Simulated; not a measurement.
# Charge state +2 of H_O in TiO2 (Pbcn), part 2 of 2

How does the lattice of TiO2 (Pbcn) respond to H_O at charge +2, and which states lie at the filling edge? The model is a cell of 96 host atoms with 1 O taken out and 1 H put in.

Plane-wave PAW DFT, r2SCAN; relaxation and single points of a defect supercell at fixed charge in a uniform background.

So far: Set-up; Relaxation, r2SCAN.

## (3) Levels and charges at this geometry

Level of this step: plane-wave PAW DFT, r2SCAN; single point of a charged defect supercell on the structure relaxed with r2SCAN; PAW set soft_1.

The relaxed structure is kept and the sampling changed to a 2×2×2 shifted mesh. This run also reports how far each state near the gap is spread, and the spin density at the nuclei.

The sampling is now a 2×2×2 shifted mesh.

Input file qp2_M1.point/input.yaml:

```yaml
crystal:
  checkpoint: "../qp2_M1.relax.run"
  host: checkpoint
total_charge: 2
basis:
  ecutwfc: 500
  xc_grid: 2
hamiltonian:
  xc: r2scan
  pseudopotentials: { kind: paw, paw: { folder: soft_1 } }
kpoints:
  mp_grid: { grid: [2, 2, 2], shift: [0.5, 0.5, 0.5] }
magnetization:
  spin_polarized: true
  initial_magnetization: 1
  spin_locking: { lock_magnetization: hard }
scf:
  occupations: { method: fermi_dirac, width: 0.01 }
  max_iter: 80
output:
  forces: true
  eigenvalues: true
  charged_corrections:
    epsilon: [8.12, 6.56, 7.66]
    static_epsilon: [96.87, 32.6, 88.33]
    defect_position: [0.385565, 0.559081, 0.540417]
  eigenstates: { localisation: true }
  populations: true
  efg: {}
  band_densities: [{ bands: [v1, v1] }, { bands: [c1, c1] }]
  write_density: true
  write_potential: true
  volumetric_format: npy
  elf: true
checkpoint:
  read: "../qp2_M1.relax.run"
  write: "../qp2_M1.point.run"
  compress: false
  write_wavefunctions: false
  write_every: 100000
```

Launch:

```console
dft run input.yaml --threads 4 --pin off --max-ram 15073MiB --backend cpu --events-out ev --progress --plain --runs-dir out
```

Numbers of over 12 decimals in the logs are rounded to 6 here.

The program printed:

```text
[...]
crystal.checkpoint: the structure is that of <dir>, a `relax` run, at its step 17: its result, under r2scan at a charge of 2 e; 96 atoms read, 0 with a starting moment; crystal.structure_sha256 for this input is
[...]
Crystal: 96 atoms, lattice volume = 981.528 Å³
Basis set: ecut = 500 eV, 24899 PW (Γ), exchange–correlation on 144×162×144 points (8 copies of the dense FFT grid, shifted against one another)
Bands: 477, of which v1, the nominal top of the filled ones, is band 381 counted from 1 (380 counted from 0)
Symmetry: 1 space group operations
[...]
k-points: 4 of 8 (time reversal used)
[...]
Stability of the state it starts from, as read at its close in the collinear treatment: not read, because the mixer in use, unlike msr1, does not test its closes by its own steps (another_mixer); its run was given moments
Starting moments: Σ|m| = 1 μB on 96 of 96 sites; this step starts from the density that it was given
[...]
SCF iter   9: F=-116147.053628 eV  HF=-116147.053628 eV  |F-HF|=3.16e-9  |Δ(HF+E_count)|=   1.22e-8  Δρ=8.30e-7 (↑7.13e-7 ↓8.30e-7)  dr2=1.36e-8  dr2_τ=2.12e-10  dr2_m=2.24e-10  M=1.000 μB ∫|m|=1.254 μB  ethr=7.17e-12  ⟨swp⟩=6.5  Hψ=16776  notcnv=0
SCF 1 converged in 9 iterations: F = -116147.053628 eV  dr2 = 1.36e-8
[...]
this state was not tested for a lower state beside it, because the mixer in use, unlike msr1, does not test its closes by its own steps (another_mixer; see scf.mixing.algorithm and scf.lower_state_search)
SCF converged after 9 iterations
Magnetization: 1.0000 μB (381.0000 up, 380.0000 down)
Absolute magnetization: 1.2556 μB (∫|ρ↑−ρ↓|, with the PAW one-centre terms)
[...]
Per-site moments (μB) at R_I (Å): [(-0.000168483, 0.766498), (-0.000456531, 0.766154), (-0.000559174, 0.773090), [... 93 left out ...]
Free energy (F): -116147.053628 eV
[...]
Internal energy: -116147.053628 eV  (E = F + TS)
E sigma→0 (E₀):  -116147.053628 eV
Fermi energy:    8.767088 (↑ 10.026162, ↓ 8.765235) eV
[...]
--- Forces (eV/Å), atoms counted from 1 ---
  atom   1  Ti    -0.00537224    -0.01145103    -0.01391098
  atom   2  Ti     0.00119786    -0.01228530    -0.00661860
  [... 4 atoms left out ...]
  atom   7  O     -0.00275441     0.00213096     0.01725307
  [... 9 atoms left out ...]
  atom  17  O     -0.01538536     0.01165518    -0.00640065
  [... 1 atom left out ...]
  atom  19  O     -0.00157021     0.00931323     0.00071689
  [... 19 atoms left out ...]
  atom  39  Ti     0.00398597    -0.02000751    -0.00410603
  [... 1 atom left out ...]
  atom  41  O     -0.00599712     0.01335854    -0.00738453
  [... 5 atoms left out ...]
  atom  47  H     -0.01005976     0.00234834    -0.00680147
  [... 6 atoms left out ...]
  atom  54  O      0.00499342     0.00338621    -0.00326072
  [... 7 atoms left out ...]
  atom  62  Ti     0.01291627    -0.01755976    -0.00416347
  [... 13 atoms left out ...]
  atom  76  Ti    -0.00463926     0.00329981     0.01199652
  [... 17 atoms left out ...]
  atom  94  O      0.00134632    -0.00164794    -0.00275713
  [... 2 atoms left out ...]
  max |Σ_I F_I| component: 3.52e-3 eV/Å
--- PAW observables at the nuclei: V_zz in 10²¹ V/m², potentials from the cell's mean, atoms counted from 1 ---
  [... 12 lines on atoms farther from the defect left out ...]
  atom   7  O  V_zz =    -3.327879   η = 0.2996   by run symmetry: allowed
            electrostatic potential = -624.985263 V   contact ρ = 2156.153425 e/Å³   contact ρ_s (e/Å³): all electrons -0.000009, valence +0.000381
  [... 18 lines on atoms farther from the defect left out ...]
  atom  17  O  V_zz =    -3.044970   η = 0.6813   by run symmetry: allowed
[...]
atom  19  O  V_zz =    -2.888089   η = 0.4940   by run symmetry: allowed
[...]
atom  39  Ti V_zz =    +6.358734   η = 0.3338   by run symmetry: allowed
[...]
atom  41  O  V_zz =    -2.428772   η = 0.7447   by run symmetry: allowed
[...]
atom  47  H  V_zz =    -0.468312   η = 0.7555   by run symmetry: allowed
[...]
atom  54  O  V_zz =    -3.515903   η = 0.6705   by run symmetry: allowed
[...]
atom  62  Ti V_zz =    +4.610217   η = 0.1234   by run symmetry: allowed
[...]
atom  76  Ti V_zz =    +4.271670   η = 0.8867   by run symmetry: allowed
[...]
atom  94  O  V_zz =    -2.920368   η = 0.5331   by run symmetry: allowed
[...]
F Makov-Payne    = n/a  (the rows are of the electrons' constant alone; dft place-levels tells what screens the charge)
[...]
--- Band table (eV; the first three rows and the last of 8) ---
[...]
[... further k-points left out ...]
--- Löwdin populations: 96 sites ---
  site symbol       q [e]    m [muB]
     0     Ti     10.4928    -0.0004
     1     Ti     10.4860    -0.0008
  [... 4 atoms left out ...]
     6      O      6.7003     0.0002
  [... 9 atoms left out ...]
    16      O      6.7037     0.0050
  [... 1 atom left out ...]
    18      O      6.6966     0.0014
  [... 19 atoms left out ...]
    38     Ti     10.5235    -0.0005
  [... 1 atom left out ...]
    40      O      6.7003     0.0013
  [... 5 atoms left out ...]
    46      H      1.3853     0.0005
  [... 6 atoms left out ...]
    53      O      6.7067     0.0007
  [... 7 atoms left out ...]
    61     Ti     10.5281    -0.0014
  [... 13 atoms left out ...]
    75     Ti     10.5340    -0.0001
  [... 17 atoms left out ...]
    93      O      6.7040     0.0004
  [... 2 atoms left out ...]
  spilling = 0.003152 (of n_electrons = 761.000000)
--- Band densities, each state counted as filled ---
  window                                       electrons  max residual (eV)  cut levels
  bands: [v1, v1]                    1.000000 + 1.000000             3.3e-4           0
  bands: [c1, c1]                    1.000000 + 1.000000             7.1e-5           0
```

Wall time 11 min (4 threads of Arm Neoverse V2, shared host); peak memory 11 GiB.

Under r2SCAN at a 2×2×2 shifted mesh the largest force component on this structure is 0.02 eV/Å.

States next to the filling edge at the first k-point, on the run's own zero (eigenstates.tsv). The participation number counts the atoms that a state is spread over, of 96; bands count from 0.

| spin | band | energy (eV) | occupation | participation | largest share on | share |
| --- | --- | --- | --- | --- | --- | --- |
| down | 374 | 8.238 | 1.00 | 42.8 | O77 | 0.05 |
| down | 375 | 8.244 | 1.00 | 47.5 | O12 | 0.04 |
| down | 376 | 8.279 | 1.00 | 35.6 | O35 | 0.08 |
| down | 377 | 8.297 | 1.00 | 35.2 | O30 | 0.08 |
| down | 378 | 8.357 | 1.00 | 49.9 | O6 | 0.05 |
| down | 379 | 8.424 | 1.00 | 12.7 | H47 | 0.24 |
| down | 380 | 9.079 | 0.00 | 2.9 | O69 | 0.57 |
| down | 381 | 11.608 | 0.00 | 30.8 | Ti39 | 0.10 |
| down | 382 | 11.636 | 0.00 | 29.5 | Ti39 | 0.09 |
| down | 383 | 11.649 | 0.00 | 41.0 | Ti16 | 0.05 |
| down | 384 | 11.663 | 0.00 | 35.3 | Ti75 | 0.06 |
| up | 375 | 8.233 | 1.00 | 49.2 | O90 | 0.05 |
| up | 376 | 8.236 | 1.00 | 48.3 | O33 | 0.05 |
| up | 377 | 8.270 | 1.00 | 42.6 | O35 | 0.06 |
| up | 378 | 8.282 | 1.00 | 36.3 | O30 | 0.08 |
| up | 379 | 8.350 | 1.00 | 51.1 | O6 | 0.04 |
| up | 380 | 8.417 | 1.00 | 12.3 | H47 | 0.25 |
| up | 381 | 11.607 | 0.00 | 30.2 | Ti39 | 0.11 |
| up | 382 | 11.635 | 0.00 | 28.9 | Ti39 | 0.08 |
| up | 383 | 11.649 | 0.00 | 41.0 | Ti64 | 0.05 |
| up | 384 | 11.665 | 0.00 | 36.5 | Ti75 | 0.06 |
| up | 385 | 11.683 | 0.00 | 37.1 | Ti52 | 0.06 |

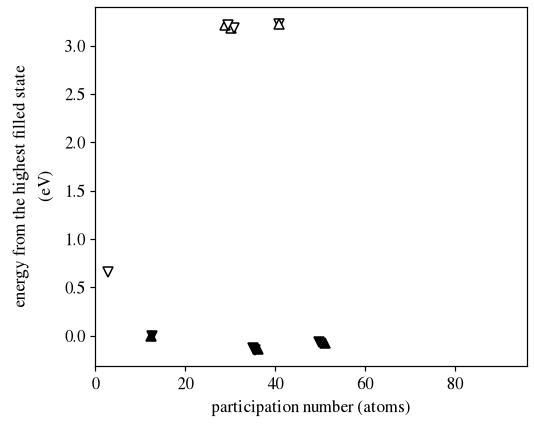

States next to the filling edge at the first k-point: energy against spread. Filled marks are occupied, open marks empty; triangles up and down are the spins.

Under r2SCAN at the first k-point of a 2×2×2 shifted mesh, the highest filled state is spin down, spread over 13 of 96 atoms, and the lowest empty one, 0.66 eV above it, is spin down, spread over 3 of 96 atoms.

Löwdin populations of the atoms near the centre, and their excess over far atoms of the same element, which can also hold differences between inequivalent host sites (the log counts sites from 0):

| atom | distance from the centre (Å) | electrons | excess |
| --- | --- | --- | --- |
| H47 | 0.03 | 1.385 | - |
| Ti76 | 2.06 | 10.534 | 0.048 |
| Ti39 | 2.08 | 10.523 | 0.037 |
| Ti62 | 2.16 | 10.528 | 0.042 |
| O54 | 2.54 | 6.707 | 0.018 |
| O94 | 2.61 | 6.704 | 0.016 |
| O41 | 2.73 | 6.700 | 0.012 |
| O19 | 2.74 | 6.697 | 0.008 |

The largest moments in the atoms' spheres: O69 0.64, O72 0.14, O22 0.03, O20 0.02, O67 0.02, O65 0.02 μB.

Isotropic hyperfine couplings from the contact spin densities (Fermi contact term with core polarisation, no dipolar part), the largest:

| atom | isotope | distance from the centre (Å) | contact spin density (e/Å³) | A (MHz) |
| --- | --- | --- | --- | --- |
| O69 | 17O | 6.45 | 0.754 | -67.8 |
| O72 | 17O | 6.20 | 0.233 | -20.9 |
| Ti16 | 47Ti | 7.13 | -0.109 | 4.1 |
| O65 | 17O | 5.15 | 0.0426 | -3.8 |
| Ti63 | 47Ti | 5.51 | -0.0887 | 3.3 |
| O20 | 17O | 3.98 | 0.0357 | -3.2 |
| Ti61 | 47Ti | 5.27 | -0.0830 | 3.1 |
| O22 | 17O | 6.26 | 0.0336 | -3.0 |
| O91 | 17O | 6.65 | 0.0264 | -2.4 |
| O67 | 17O | 5.32 | 0.0239 | -2.1 |

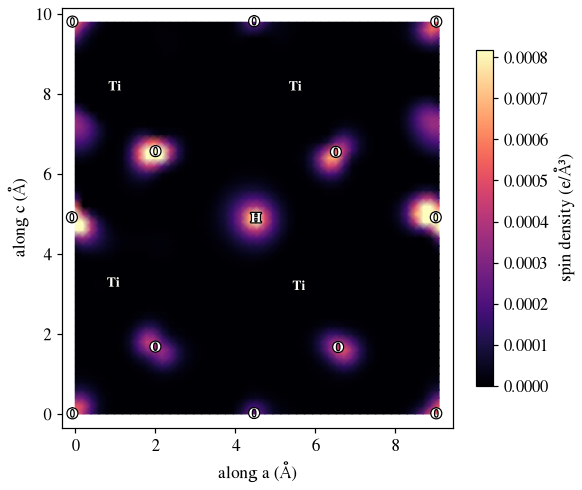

Spin density in the ac plane at fractional y = 0.559, through the centre, with atoms of Ti and O and H within 0.45 Å of it.

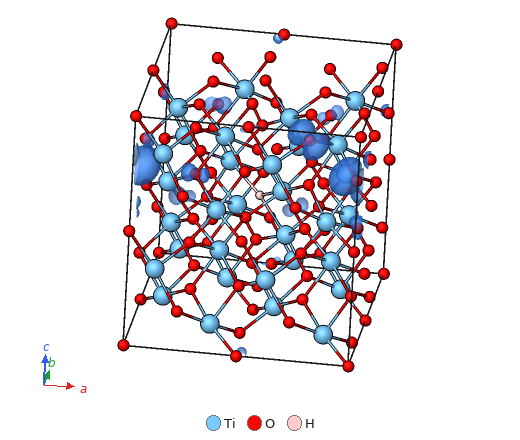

Surface of spin density = 0.023 e/Å³, which holds about 70 % of the integral of its size. Bonds to atoms that aren't drawn are left out.

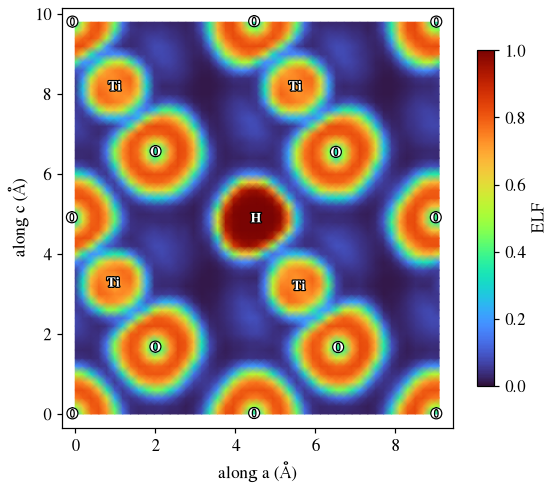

ELF in the ac plane at fractional y = 0.559, through the centre, with atoms of Ti and O and H within 0.45 Å of it. It is the smooth field of the valence electrons, not physical close to the nuclei.

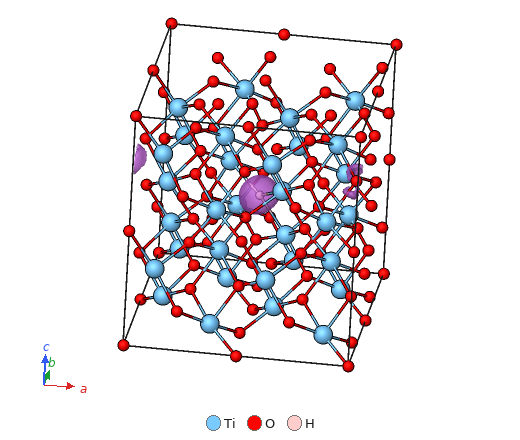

Surface of ELF = 0.85. Bonds to atoms that aren't drawn are left out.

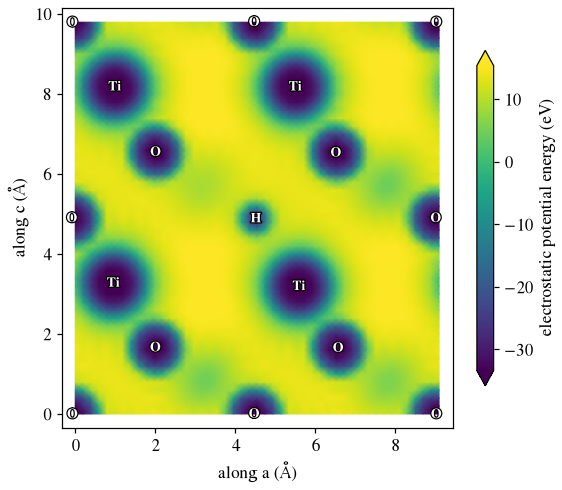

Electrostatic potential energy in the ac plane at fractional y = 0.559, through the centre, with atoms of Ti and O and H within 0.45 Å of it. With pseudopotentials it is smooth inside the atoms' cores, unlike the true potential.

From the caveats of place-levels on the r2SCAN run of this state at a 2×2×2 shifted mesh, each cut to its opening words:

- charge +2 (1 μB): it parts from the run at its places by a charge that spreads by about 2.7 Å along one vector (1.9 Å or more is wide), by its potential at epsilon [8.12, 6.56, [...]
- charge +2 (1 μB): its alignment with the host at atomic sites is doubtful: the mean over the far sites moves by +0.0876 eV from their farther parts to their nearer, more than [...]
- charge +2 (1 μB): its moments differ from the host's by 1.0 Bohr magnetons in all (their sizes sum to 1.0), and by over 0.25 at 1 of the sites, 1 far from the defect: check that [...]
- charge +2 (1 μB): its displacements don't fall off away from the defect: farther atoms stand 0.05 Å off the host's places
- charge +2 (1 μB): flagged: stability check not made

## (4) Outcome

| Property | Result |
| --- | --- |
| charge | +2 |
| total moment | 1.00 μB, locked in the input |
| energy gained in the first finished relaxation of this state as set up | 2.38 eV, from the randomly displaced start |
| largest displacement from the ideal sites | 0.22 Å |
| neighbours of H47 | Ti 2.03, Ti 2.09, Ti 2.18, O 2.53, O 2.61, O 2.72, O 2.75, O 2.76, O 2.76, O 2.77 Å |
| move of H47 off its site | 0.03 Å |
| highest filled state at the first k-point | spin down, spread over 13 of 96 atoms |
| lowest empty state at the first k-point | 0.66 eV above it, spin down, spread over 3 of 96 atoms |
| largest moment in an atom's sphere | 0.64 μB on O69 |
| largest contact hyperfine coupling | -68 MHz (17O, O69) |

What this shows: At charge +2 the cell relaxes by 2.38 eV from its start (a figure that depends in part on that start) in its first finished relaxation; after the last one (r2SCAN) atoms stand up to 0.22 Å from the ideal sites; at the first k-point the highest filled state is spread over 13 of 96 atoms and the lowest empty one lies 0.66 eV above it. place-levels (r2SCAN) holds charge +2 at 1 μB, and puts (+2/+1) at 0.01 eV above the valence top, with a gap of 3.05 eV. The energy fell by 2.377 eV from the randomly displaced start; against the sites as typed, Ti39 ends farthest off, by 0.22 Å, once the mean shift is taken out. Against a neutral run at the same places, place-levels reads the difference in charge as wide (2.74 Å where it is widest against the cell, wide from 1.91 Å); the carrier so read can be that of either run. What this leaves open: r2SCAN makes the gap too small and tends to spread out bound carriers.

[Logs are printed without paths, hosts, clocks, repeated set-up lines and the standing remarks that a program may print on its own settings, such as how far it seeks lower states.]

[Hosts, paths, dates, database ids (printed as entryN), source tags and the programs' standing remarks are cut or masked in the printed files.]

[A defect's name tells the site on which it was built; relaxed atoms can leave that site.]

[For some hosts the program warned that the k-mesh of the response run may be too coarse for force constants and the static dielectric constant; such warnings are not shown here.]
